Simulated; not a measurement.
**TaGe (quartet): correlated methods under varied settings**

Aim: run TaGe (quartet) at one geometry under a spread of methods and options, and see what each costs and gives.

The runs use an electronic-structure code, Gaussian basis; the settings change from run to run.

22 further runs of the same task are left out: 7 for a known fault of the program, 6 that didn't finish, 9 set aside as unsound or not needed. Runs told in other sessions of the task aren't counted.

## (1) The system

The geometry is a PBE0/def2-TZVP stationary point (not a proven minimum) of the parent state, kept for this charge and spin. No spin-orbit coupling is included. Elements past krypton take def2 core potentials. The filled d shell of Ge may be among the frozen orbitals whatever the setting's name suggests.

2 atoms, charge 0, spin multiplicity 4.

Atoms are counted from 1 here; the program's logs count them from 0.

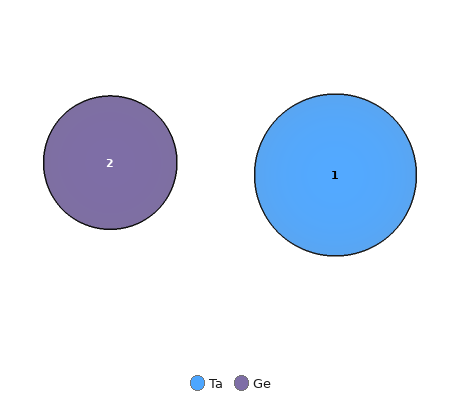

The structure; tantalum blue, germanium purple; atoms are numbered from 1 in the order of the file.

## (2) HF (ROHF)/def2-SVP

in.yaml reads:

```yaml
crystal:
  periodic: [false, false, false]
  atoms:
    - {symbol: Ta, position_ang: [0.000000, 0.000000, 0.000000]}
    - {symbol: Ge, position_ang: [0.000000, 0.000000, 2.421200]}
basis:
  gaussian: {orbitals: def2-SVP}
magnetization: {spin_polarized: false, initial_magnetization: 3}
hamiltonian: {xc: hf}
output: {forces: true, orbitals: {seedname: orbitals}}
```

Command:

```
$ dft run in.yaml --threads 1 --pin off --events-out ev --progress --plain --max-ram 2393MiB
```

The program printed:

```text
Functional definition: HF
  name "HF"
  cite "Fock, Z. Phys. 61, 126 (1930) doi:10.1007/BF01340294"
  parent pbe
  exchange = exact_x
  correlation = 0
630 factors; integrals over basis functions are off by at most 5.0e-4 eV
mean field evaluation 1: about -57994.3562 eV, gradient 1.7e1 eV
mean field evaluation 2: about -57994.4131 eV, gradient 1.7e1 eV
mean field evaluation 4: about -57996.1862 eV, gradient 2.4e0 eV
mean field evaluation 8: about -57996.3288 eV, gradient 8.9e-1 eV
mean field evaluation 16: about -57996.3758 eV, gradient 3.2e-1 eV
mean field evaluation 32: about -57996.4125 eV, gradient 6.5e-6 eV
mean field evaluation 64: about -57994.9845 eV, gradient 1.4e1 eV
mean field evaluation 96: about -57996.4074 eV, gradient 2.6e-3 eV
mean field evaluation 128: about -57995.9587 eV, gradient 3.9e0 eV
mean field evaluation 160: about -57995.9043 eV, gradient 3.9e0 eV
mean field evaluation 192: about -57993.8120 eV, gradient 9.8e0 eV
mean field evaluation 224: about -57996.3465 eV, gradient 2.7e-1 eV
mean field evaluation 256: about -57994.8932 eV, gradient 1.4e0 eV
mean field evaluation 288: about -57996.3669 eV, gradient 1.0e-1 eV
mean field evaluation 320: about -57995.3828 eV, gradient 3.4e0 eV
mean field evaluation 352: about -57995.3094 eV, gradient 7.5e-2 eV
mean field evaluation 384: about -57994.8848 eV, gradient 1.3e0 eV
mean field evaluation 416: about -57996.3306 eV, gradient 9.9e-1 eV
mean field evaluation 448: about -57996.3850 eV, gradient 2.5e-1 eV
mean field evaluation 480: about -57995.2881 eV, gradient 7.3e-1 eV
mean field evaluation 512: about -57994.8154 eV, gradient 7.2e-1 eV
mean field evaluation 544: about -57994.2945 eV, gradient 7.1e-1 eV
mean field evaluation 576: about -57996.3588 eV, gradient 5.3e-1 eV
mean field evaluation 608: about -57996.2573 eV, gradient 3.2e0 eV
mean field evaluation 640: about -57996.4122 eV, gradient 3.6e-2 eV
mean field evaluation 672: about -57993.9065 eV, gradient 5.9e0 eV
mean field -57996.41248318 eV, -2131.3288473765 hartree, gradient 1.7e-7 eV, S^2 3.750000; 9 other end points of the search recorded, 0 dependent functions left out
the calculation of the forces begins
reference -57996.41248318 eV, -2131.3288473765 hartree; 24, 21 occupied and 40, 43 virtual orbitals, 630 factors
Total energy: -57996.41248318 eV, -2131.3288473765 hartree
Atom 0 at     0.000000     0.000000     0.000000 Å, force     0.000000     0.000000    -0.276124 eV/Å
Atom 1 at     0.000000     0.000000     2.421200 Å, force    -0.000000    -0.000000     0.276124 eV/Å
Dipole moment:     0.000000    -0.000000    -0.912064 e Å
```

Run time: 11 s. Hardware: 1 thread of Arm Neoverse V1, shared host.

## (3) CCSD on UHF/def2-SVP

in.yaml reads:

```yaml
crystal:
  periodic: [false, false, false]
  atoms:
    - {symbol: Ta, position_ang: [0.000000, 0.000000, 0.000000]}
    - {symbol: Ge, position_ang: [0.000000, 0.000000, 2.421200]}
basis:
  gaussian: {orbitals: def2-SVP}
magnetization: {spin_polarized: true, initial_magnetization: 3}
correlation: {method: ccsd, electrons: outside_noble_gas}
scf: {omitted_lower_state_checks: [cluster_reference]}
```

Same command.

The program printed:

```text
Functional definition: HF
  name "HF"
  cite "Fock, Z. Phys. 61, 126 (1930) doi:10.1007/BF01340294"
  parent pbe
  exchange = exact_x
  correlation = 0
these checks for a lower state are left out or cut short: cluster_reference
630 factors; integrals over basis functions are off by at most 5.0e-4 eV
mean field evaluation 1: about -57994.4593 eV, gradient 1.4e1 eV
mean field evaluation 2: about -57994.5153 eV, gradient 1.4e1 eV
mean field evaluation 4: about -57996.3530 eV, gradient 2.2e0 eV
mean field evaluation 8: about -57996.6543 eV, gradient 9.3e-1 eV
mean field evaluation 16: about -57997.1484 eV, gradient 2.2e-1 eV
mean field evaluation 32: about -57971.7642 eV, gradient 4.9e2 eV
mean field evaluation 64: about -57997.1998 eV, gradient 9.1e-2 eV
mean field evaluation 96: about -57997.4231 eV, gradient 2.0e-6 eV
mean field evaluation 128: about -57997.3166 eV, gradient 8.0e-1 eV
mean field evaluation 160: about -57996.8913 eV, gradient 3.5e-1 eV
mean field evaluation 192: about -57996.7227 eV, gradient 2.1e0 eV
mean field evaluation 224: about -57970.5285 eV, gradient 4.9e2 eV
mean field evaluation 256: about -57996.5729 eV, gradient 2.9e-1 eV
mean field evaluation 288: about -57997.1053 eV, gradient 1.3e-2 eV
mean field evaluation 320: about -57997.1300 eV, gradient 1.2e0 eV
mean field evaluation 352: about -57994.4592 eV, gradient 1.4e1 eV
mean field evaluation 384: about -57996.5963 eV, gradient 2.8e-4 eV
mean field evaluation 416: about -57996.7863 eV, gradient 2.1e0 eV
mean field evaluation 448: about -57997.3261 eV, gradient 2.8e-6 eV
mean field evaluation 480: about -57996.4593 eV, gradient 6.1e-1 eV
mean field evaluation 512: about -57997.3984 eV, gradient 2.6e-1 eV
mean field evaluation 544: about -57997.2262 eV, gradient 3.4e-1 eV
mean field evaluation 576: about -57997.4227 eV, gradient 7.7e-2 eV
mean field evaluation 608: about -57996.9600 eV, gradient 5.9e-1 eV
mean field evaluation 640: about -57996.5294 eV, gradient 5.9e-1 eV
mean field evaluation 672: about -57997.4216 eV, gradient 2.0e-2 eV
mean field evaluation 704: about -57997.4046 eV, gradient 5.3e-1 eV
mean field evaluation 736: about -57995.8636 eV, gradient 7.7e0 eV
mean field evaluation 768: about -57997.3477 eV, gradient 5.1e-1 eV
mean field evaluation 800: about -57997.4207 eV, gradient 5.4e-2 eV
mean field evaluation 832: about -57997.2214 eV, gradient 2.1e0 eV
mean field evaluation 864: about -57995.1608 eV, gradient 8.7e0 eV
mean field evaluation 896: about -57996.5561 eV, gradient 2.7e0 eV
mean field evaluation 928: about -57997.1029 eV, gradient 2.6e-1 eV
mean field evaluation 960: about -57996.6093 eV, gradient 9.3e-2 eV
mean field evaluation 992: about -57996.6218 eV, gradient 4.1e-1 eV
mean field evaluation 1024: about -57997.1509 eV, gradient 1.7e-1 eV
mean field -57997.42312693 eV, -2131.3659878493 hartree, gradient 1.2e-6 eV, S^2 5.137248; 46 other end points of the search recorded, 0 dependent functions left out
18 core orbitals not correlated: weight in the atoms' cores, before any rotation towards them, 0.998 or more for the frozen orbitals, at most 0.001 for the correlated occupied ones
reference -57997.42312693 eV, -2131.3659878493 hartree; 6, 3 occupied and 40, 43 virtual orbitals, 630 factors
second order -2.93161900 eV of doubles, -0.00000000 eV of singles
cycle   1  -3.35695054 eV  change   -4.3e-1 eV  update   1.2e-1
cycle   2  -3.71663411 eV  change   -3.6e-1 eV  update   7.3e-2
cycle   3  -3.90645633 eV  change   -1.9e-1 eV  update   5.8e-2
cycle   4  -4.03522884 eV  change   -1.3e-1 eV  update   4.1e-2
cycle   5  -4.11592111 eV  change   -8.1e-2 eV  update   2.7e-2
cycle   6  -4.17706452 eV  change   -6.1e-2 eV  update   2.0e-2
cycle   7  -4.20988798 eV  change   -3.3e-2 eV  update   1.6e-2
cycle   8  -4.25041536 eV  change   -4.1e-2 eV  update   1.3e-2
cycle   9  -4.26486186 eV  change   -1.4e-2 eV  update   9.8e-3
cycle  10  -4.27739658 eV  change   -1.3e-2 eV  update   7.5e-3
cycle  11  -4.28918296 eV  change   -1.2e-2 eV  update   5.4e-3
cycle  12  -4.29016669 eV  change   -9.8e-4 eV  update   3.4e-3
cycle  13  -4.29124660 eV  change   -1.1e-3 eV  update   2.3e-3
cycle  14  -4.29187658 eV  change   -6.3e-4 eV  update   1.3e-3
cycle  15  -4.29115669 eV  change    7.2e-4 eV  update   7.6e-4
cycle  16  -4.29188041 eV  change   -7.2e-4 eV  update   5.3e-4
cycle  17  -4.29155639 eV  change    3.2e-4 eV  update   3.8e-4
cycle  18  -4.29167318 eV  change   -1.2e-4 eV  update   2.4e-4
cycle  19  -4.29142751 eV  change    2.5e-4 eV  update   1.7e-4
cycle  20  -4.29135703 eV  change    7.0e-5 eV  update   1.1e-4
cycle  21  -4.29132232 eV  change    3.5e-5 eV  update   7.2e-5
cycle  22  -4.29131797 eV  change    4.4e-6 eV  update   4.3e-5
cycle  23  -4.29130918 eV  change    8.8e-6 eV  update   3.0e-5
cycle  24  -4.29128792 eV  change    2.1e-5 eV  update   1.9e-5
cycle  25  -4.29129454 eV  change   -6.6e-6 eV  update   1.2e-5
cycle  26  -4.29130136 eV  change   -6.8e-6 eV  update   6.9e-6
WARN: the results are in doubt because among natural orbitals full CI differs from the method by -0.086 eV
Total energy: -58001.71442829 eV, -2131.5236902655 hartree
In doubt: among natural orbitals full CI differs from the method by -0.086 eV
Checks for a lower state left out: cluster_reference
```

Wall time 42 s (1 thread of Arm Neoverse V1, shared host).

From the report: ⟨S²⟩ of the determinant 5.137 (pure quartet: 3.75); correlation -4.2913 eV; T1 0.187; largest double amplitude 0.11. The determinant of CCSD (⟨S²⟩ 5.14) is far from a pure spin state, so its energy mixes those of several spin states; that is harmless only where they are near-degenerate. The program marks this result as in doubt; its last lines say why.

## (4) BCCD/def2-SVP

in.yaml reads:

```yaml
crystal:
  periodic: [false, false, false]
  atoms:
    - {symbol: Ta, position_ang: [0.000000, 0.000000, 0.000000]}
    - {symbol: Ge, position_ang: [0.000000, 0.000000, 2.421200]}
basis:
  gaussian: {orbitals: def2-SVP, point_charges: [{charge: 1.00, position_ang: [4.076, -0.449, 0.007]}]}
magnetization: {spin_polarized: true, initial_magnetization: 3}
hamiltonian: {xc: {name: r2SCAN}, pseudopotentials: {relativity: none}}
correlation: {method: bccd, electrons: outside_noble_gas}
```

Launched as before.

The program printed:

```text
Functional definition: r2SCAN
  name "r2SCAN"
  cite "Furness, Kaplan, Ning, Perdew & Sun, J. Phys. Chem. Lett. 11, 8208 (2020) doi:10.1021/acs.jpclett.0c02405"
  cite "Furness, Kaplan, Ning, Perdew & Sun, J. Phys. Chem. Lett. 11, 9248 (2020) doi:10.1021/acs.jpclett.0c03077"
  parent r2scan
  parameter k0 = 0.174
  parameter k1 = 0.065
  parameter a1 = 4.9479
  exchange = r2scan_x(k0 = k0, k1 = k1, a1 = a1)
  correlation = r2scan_c
630 factors; integrals over basis functions are off by at most 5.0e-4 eV
mean field evaluation 1: about -58056.9592 eV, gradient 1.7e1 eV
mean field evaluation 2: about -58056.9551 eV, gradient 1.7e1 eV
mean field evaluation 4: about -58051.3798 eV, gradient 3.0e1 eV
mean field evaluation 8: about -58058.8129 eV, gradient 5.1e-1 eV
mean field evaluation 16: about -58058.8219 eV, gradient 1.5e-2 eV
mean field evaluation 32: about -58058.8652 eV, gradient 1.9e-2 eV
mean field evaluation 64: about -58056.7785 eV, gradient 8.8e0 eV
mean field evaluation 96: about -58058.8647 eV, gradient 2.8e-2 eV
mean field evaluation 128: about -58058.8380 eV, gradient 1.9e-1 eV
mean field evaluation 160: about -58057.7011 eV, gradient 2.1e0 eV
mean field evaluation 192: about -58058.7564 eV, gradient 2.7e-1 eV
mean field evaluation 224: about -58058.8640 eV, gradient 1.1e-1 eV
mean field evaluation 256: about -58054.7956 eV, gradient 1.6e1 eV
mean field evaluation 288: about -58058.6718 eV, gradient 1.0e0 eV
mean field -58058.86516589 eV, -2133.6239411344 hartree, gradient 2.6e-9 eV, S^2 3.849890; 12 other end points of the search recorded, 0 dependent functions left out
18 core orbitals not correlated: weight in the atoms' cores, before any rotation towards them, 0.999 or more for the frozen orbitals, at most 0.001 for the correlated occupied ones
reference -57996.59756050 eV, -2131.3356488425 hartree; 6, 3 occupied and 40, 43 virtual orbitals, 630 factors
second order -5.37830633 eV of doubles, -0.27618549 eV of singles
cycle   1  -5.01122583 eV  change    6.3e-1 eV  update   1.6e-1
cycle   2  -5.34995932 eV  change   -3.4e-1 eV  update   8.7e-2
cycle   3  -5.42623663 eV  change   -7.6e-2 eV  update   3.7e-2
cycle   4  -5.46199585 eV  change   -3.6e-2 eV  update   2.0e-2
cycle   5  -5.47090299 eV  change   -8.9e-3 eV  update   1.2e-2
cycle   6  -5.47173751 eV  change   -8.3e-4 eV  update   8.1e-3
cycle   7  -5.46993594 eV  change    1.8e-3 eV  update   5.5e-3
cycle   8  -5.47140906 eV  change   -1.5e-3 eV  update   3.3e-3
cycle   9  -5.47104102 eV  change    3.7e-4 eV  update   2.0e-3
cycle  10  -5.47012704 eV  change    9.1e-4 eV  update   1.1e-3
cycle  11  -5.47041033 eV  change   -2.8e-4 eV  update   6.2e-4
cycle  12  -5.47029161 eV  change    1.2e-4 eV  update   3.5e-4
cycle  13  -5.47044859 eV  change   -1.6e-4 eV  update   1.8e-4
cycle  14  -5.47037719 eV  change    7.1e-5 eV  update   1.0e-4
cycle  15  -5.47032253 eV  change    5.5e-5 eV  update   6.4e-5
cycle  16  -5.47031923 eV  change    3.3e-6 eV  update   4.7e-5
cycle  17  -5.47030377 eV  change    1.5e-5 eV  update   3.8e-5
cycle  18  -5.47030713 eV  change   -3.4e-6 eV  update   3.2e-5
cycle  19  -5.47030955 eV  change   -2.4e-6 eV  update   2.7e-5
cycle  20  -5.47030181 eV  change    7.7e-6 eV  update   2.1e-5
cycle  21  -5.47030866 eV  change   -6.8e-6 eV  update   1.6e-5
cycle  22  -5.47030059 eV  change    8.1e-6 eV  update   1.2e-5
cycle  23  -5.47029975 eV  change    8.3e-7 eV  update   8.8e-6
WARN: the results are in doubt because among natural orbitals full CI differs from the method by -0.120 eV
Total energy: -58002.06786025 eV, -2131.5366786506 hartree
In doubt: among natural orbitals full CI differs from the method by -0.120 eV
```

Wall time 3.2 min (1 thread of Arm Neoverse V1, shared host).

From the report: ⟨S²⟩ of the determinant 3.850 (pure quartet: 3.75); correlation -5.4703 eV; largest double amplitude 0.07. Mind the lines of doubt at the end of the log.

(Part 1 of 2 ends here.)
